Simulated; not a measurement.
# Infrared and Raman lines of SrC₂

SrC₂ (space group I4/mmm, No. 139); a = 3.991 Å and c = 6.684 Å. Zone-centre modes computed with LDA by linear response (a plane-wave cutoff of 420 eV and 12 × 12 × 12 k-points), at the computed lattice constants. Each line is drawn with a width of 12 cm⁻¹, chosen for the plot; the lines are those of transverse modes, and the longitudinal ones of polar modes lie higher.

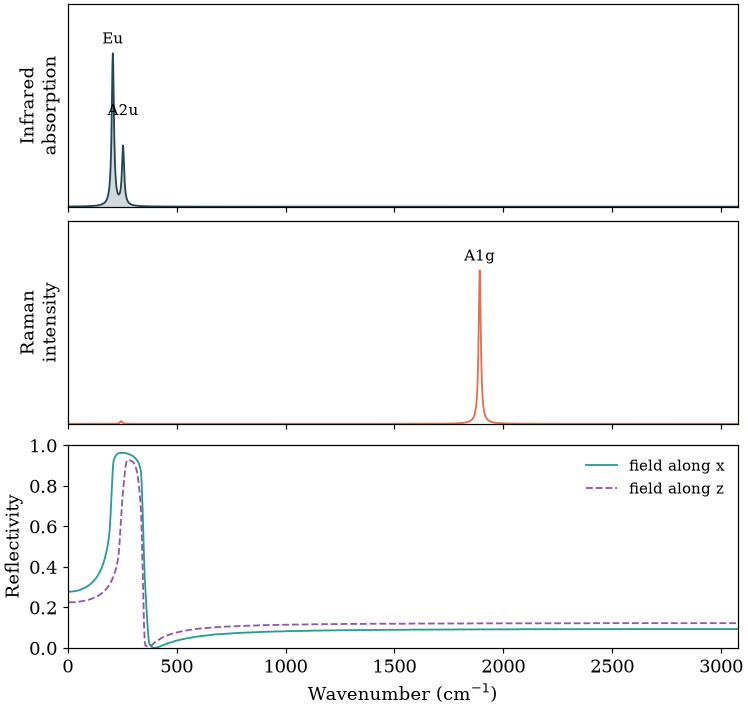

The primitive cell has three atoms, so there are 6 optical modes at the zone centre; they fall on four frequencies. In the infrared spectrum the Eu mode at 206.8 cm⁻¹ stands out. The strongest Raman line is the A1g one at 1891.6 cm⁻¹. No mode appears in both spectra, as must be in a crystal with inversion symmetry. With the field along x more than 80 % of the light is reflected from about 205 to 340 cm⁻¹: the reststrahlen band. The reflectivity treats each mode as an oscillator whose damping is assumed to be 2 % of its frequency. Away from the zone centre this structure has imaginary frequencies with LDA, so it isn't stable at this level.

```
frequency (cm⁻¹)  modes  symmetry  infrared (strongest = 100)  Raman (strongest = 100)
           206.8      2        Eu                         100                        0
           244.9      2        Eg                           0                      1.8
           253.7      1       A2u                          39                        0
          1891.6      1       A1g                           0                      100
```

Cost of the run (DFPT phonons and Raman tensors, LDA, SrC2, 3 atoms, k-mesh 12×12×12, cutoff 420 eV): 2.3 min of wall time on 4 threads of Arm Neoverse V2, shared host.
